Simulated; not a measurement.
System: MoAuS3, space group Pm-3m, 5 atoms in the cell.

```xyz
5
Lattice="4.7840 0.0000 0.0000 0.0000 4.7840 0.0000 0.0000 0.0000 4.7840" Properties=species:S:1:pos:R:3 pbc="T T T"
Mo    0.0000    0.0000    0.0000
S     0.0000    2.3920    2.3920
S     2.3920    0.0000    2.3920
S     2.3920    2.3920    0.0000
Au    2.3920    2.3920    2.3920
```

Method: DFT PBE, scalar-relativistic, plane waves, PAW, spin-polarised, 8×8×8 k mesh, 420 eV cutoff.

What will the band structure and density of states look like? The path is Γ–X–M–Γ–R–X|R–M.

A metal: 6 spin-up and 2 spin-down bands cross the Fermi level along this path. Bands cross the Fermi level on every line of the path. At Γ the nearest levels lie 0.44 eV below and 0.33 eV above the Fermi level. The density of states at the Fermi level is about 4.1 per eV and cell (mean within 0.25 eV), or 0.82 per atom.

The structure is an invented one, so it need not be a known or stable phase. Spin-orbit coupling is left out, which matters for Au.

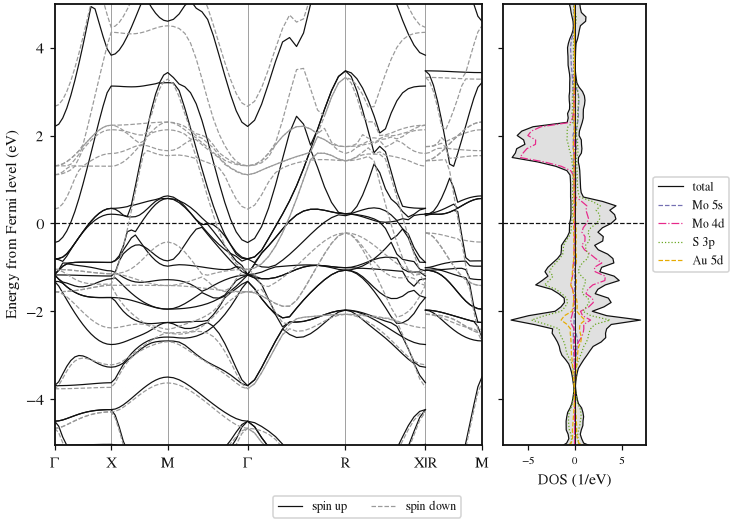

Band structure and density of states. Energies are counted from the Fermi level. The partial curves are projected on Löwdin-orthogonalised atomic shells. Spin-down states are drawn negative.

Time and hardware: the run behind this (5 atoms in its input, 3 SCF iterations) needed 73 s of wall time on one thread of Arm Neoverse V1, with a peak memory of 0.56 GiB. Launch command: `dft run input.yaml --threads 1 --pin off --max-ram 2048MiB --backend cpu --events-out ev --progress --plain --runs-dir out`. The host was shared, so the time is rough. The program was a development build.
